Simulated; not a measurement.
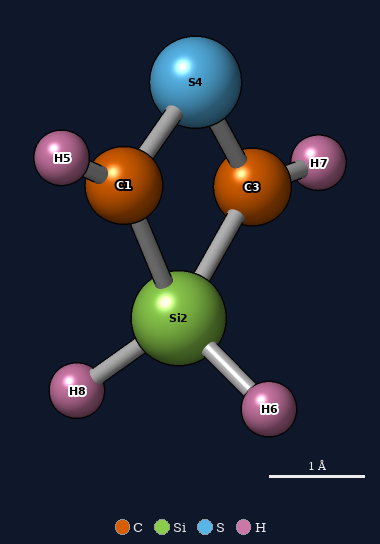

Figure 1. The input geometry (ball-and-stick view, seen at a tilt; atoms are numbered from 1 in the order of the input). Bond lengths as drawn: C–H 1.08 Å, C–S 1.65 Å, C–Si 1.86 Å and H–Si 1.49 Å.

Run report: C2H4SSi, single-point calculation

- system: C2H4SSi
- method: RKS B3LYP-D4/def2-TZVPP

The geometry comes from this level: PBE0-D4/def2-TZVP.

**Input**
```yaml
crystal:
  periodic: [false, false, false]
  atoms:
    - {symbol: C, position_ang: [-0.862643, 0.843672, -0.871544]}
    - {symbol: Si, position_ang: [-0.066218, 0.925552, 0.807288]}
    - {symbol: C, position_ang: [0.627506, -0.725300, 0.304407]}
    - {symbol: S, position_ang: [-0.158087, -0.623234, -1.142710]}
    - {symbol: H, position_ang: [-1.600872, 1.272387, -1.527529]}
    - {symbol: H, position_ang: [0.931545, 2.011358, 1.000052]}
    - {symbol: H, position_ang: [1.345683, -1.494610, 0.531345]}
    - {symbol: H, position_ang: [-1.000400, 0.911771, 1.964340]}
basis:
  gaussian: {orbitals: def2-TZVPP}
hamiltonian: {xc: {name: B3LYP}, dispersion: d4}
```

Machine: 2 threads of Arm Neoverse V1, 95 GiB of memory available, shared host.

Run as:
```bash
dft run in.yaml --threads 2 --pin off --events-out ev --progress --plain --max-ram 4352MiB
```

**Log**
```
Functional definition: B3LYP
  name "B3LYP"
  cite "Stephens, Devlin, Chabalowski & Frisch, J. Phys. Chem. 98, 11623 (1994) doi:10.1021/j100096a001"
  cite "Becke, Phys. Rev. A 38, 3098 (1988) doi:10.1103/PhysRevA.38.3098"
  cite "Lee, Yang & Parr, Phys. Rev. B 37, 785 (1988) doi:10.1103/PhysRevB.37.785"
  cite "Vosko, Wilk & Nusair, Can. J. Phys. 58, 1200 (1980) doi:10.1139/p80-159"
  parameter a0 = 0.2
  parameter ax = 0.72
  parameter ac = 0.81
  exchange = (1 - a0 - ax)*slater_x + ax*b88_x + a0*exact_x
  correlation = (1 - ac)*vwn_rpa_c + ac*lyp_c
1183 factors; their error is unknown
mean field evaluation 1: about -20840.1325 eV, gradient 7.1e1 eV
mean field evaluation 2: about -20820.5868 eV, gradient 1.1e2 eV
mean field evaluation 4: about -20851.7993 eV, gradient 4.8e0 eV
mean field evaluation 8: about -20851.8559 eV, gradient 2.5e-1 eV
mean field evaluation 16: about -20851.8722 eV, gradient 1.8e-5 eV
mean field -20851.87218822 eV, -766.2921690103 hartree, gradient 1.8e-5 eV, S^2 0.000000; 0 other end points of the search recorded, 0 dependent functions left out
reference -20851.87242938 eV, -766.2921778730 hartree; 23, 23 occupied and 179, 179 virtual orbitals, 1183 factors
Total energy: -20852.21769136 eV, -766.3048660167 hartree
```

**Summary**

| quantity | value |
| --- | --- |
| outcome | converged |
| total energy | −20852.2177 eV |
| mean-field energy | −20851.8724 eV |
| dispersion energy | −0.3453 eV |
| SCF solution under orbital rotations | stable |
| wall time | 3.7 s (CPU time 7.2 s) |
| peak memory | 0.34 GiB |
